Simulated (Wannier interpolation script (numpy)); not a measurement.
# HfPd: orbital against spin Hall effect

HfPd in the cubic space group Pm3̄m, a = 3.306 Å. PBE with spin–orbit coupling in the unnamed code, Wannier interpolation from 4 × 4 × 4 to 96 × 96 × 96 k-points, with Fermi occupations at 300 K. Both curves are the component with angular momentum along z, current along x and field along y. The orbital current counts angular momentum about the atoms, in d and f shells and in the p shells of p-block atoms. Counting the metals' outer p shells too can change it greatly.

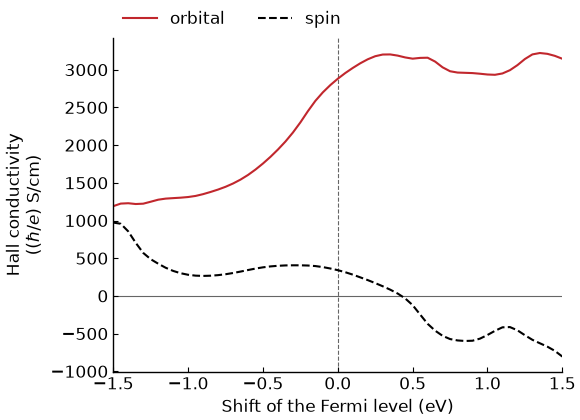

At the Fermi level the orbital Hall conductivity is 2880 (ħ/e) S/cm and the spin Hall conductivity 341 (ħ/e) S/cm. The orbital part is 8.4 times as large and has the same sign. Over the range shown the spin curve changes sign at about +0.40 eV and the orbital one doesn't. Moving along the axis means filling or emptying the same bands, so it only hints at what an alloy would do. What impurities add to the effect isn't part of this sum. Whether HfPd takes this structure at room conditions isn't tested here.

Unless a measurement is named, the values are calculated.

Cost of the run (Wannier interpolation script, sums over meshes up to 96×96×96, PBE, spin-orbit, HfPd, 2 atoms, k-mesh 4×4×4, cutoff 420 eV): 45 s of wall time on 4 threads of AMD EPYC 7B13 (Zen 3), shared host. The earlier runs whose files it reads are not counted.
